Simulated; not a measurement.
# Which axis? Three views of GaAsO₄

GaAsO₄, trigonal, space group P3₁21 (No. 152), with a = 4.998 Å and c = 11.440 Å. This is the relaxed structure, by r²SCAN.

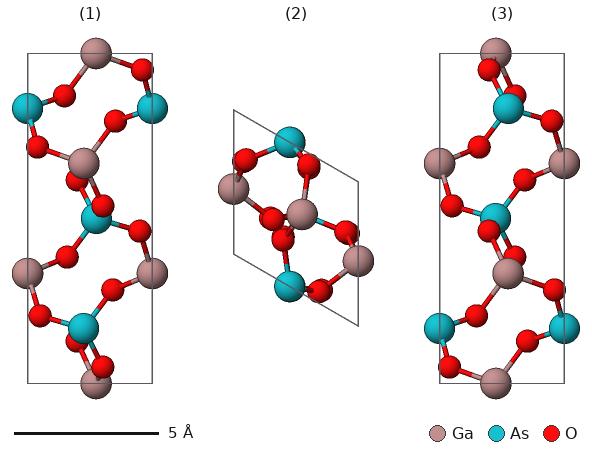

**Which panel looks down c?** Panel (2). Down c the outline of a hexagonal cell is a rhombus with angles of 60° and 120°, 5.00 Å on a side. The other two show rectangles of 4.33 by 11.44 Å, since a and b make an angle of 120° and so one of them is seen foreshortened.

Atoms that lie behind one another merge in such a view: the 23 balls drawn show at 21 places down a, 21 places down b and 16 places down c.

The structure is taken as given: this run doesn't tell whether it is the form that the compound takes at room conditions.

The run (cell relaxation, r2SCAN, GaAsO4, 18 atoms, k-mesh 6×6×3, cutoff 500 eV) took 98 s on 4 threads of AMD EPYC 7R43 (Zen 3), shared host.
